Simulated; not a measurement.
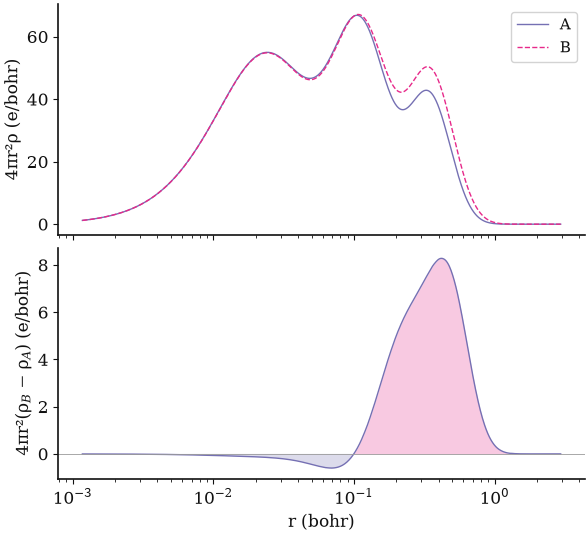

Two charge states of technetium were computed: Tc¹⁵⁺ in [Ar] 3d10; Tc¹⁹⁺ in [Ar] 3d6 (3d3/2: 4, 3d5/2: 2). Theory: Dirac Kohn-Sham, PBE, spin-unpolarised, spherical densities, finite nucleus (computed with the in-house radial solver).

The plot shows both radial densities and the radial density of run B less that of run A; on the logarithmic r axis, areas aren't charges.

### Which run is A and which is B? Where does the charge move?

A is Tc¹⁹⁺ in [Ar] 3d6 (3d3/2: 4, 3d5/2: 2); B is Tc¹⁵⁺ in [Ar] 3d10. B holds 4.0 electrons more than A where the difference is positive (most at r = 0.42 bohr) and hardly less anywhere, a net change of +4. The energy of B less that of A is −2759 eV.

Cost: two timed runs behind this took 0.07 s of wall time each, on one thread (processor not recorded).
